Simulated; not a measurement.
# A hop: V_O in Mg₂TiO₄

An O vacancy in Mg₂TiO₄ (Imma), in a supercell of 56 atoms with charge +2. A path for an O atom between two relaxed sites was found by the nudged elastic band method with three images, the highest of which climbs to the saddle (PBEsol). Points are images; the line only guides the eye.

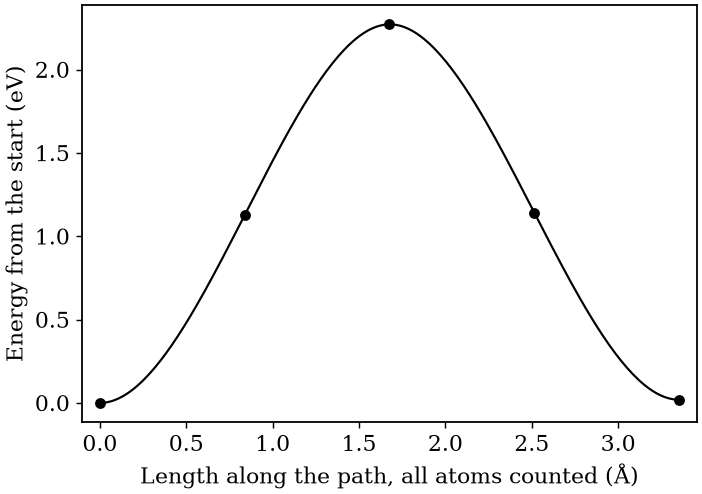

The barrier is 2.27 eV, the same both ways to within 0.02 eV. At the highest image the moving O atom is 1.83 Å from its nearest neighbour, a Mg atom, against 1.97 Å from a Ti atom at the start. With an assumed attempt frequency of 10¹³ per second, that means practically no hops at 400 K. Charged cells stand in a uniform background. The host's structure is taken as given; whether Mg₂TiO₄ has it at room conditions isn't tested.

Values given without a source come from calculations.

Cost of the run (nudged elastic band, PBEsol, Mg16Ti8O31, 55 atoms, charge +2, k-mesh 1×1×1, cutoff 420 eV): 10 s of wall time on 1 × NVIDIA GB200 (shared by up to 2 runs) with 32 threads of Arm Neoverse V2, shared host.
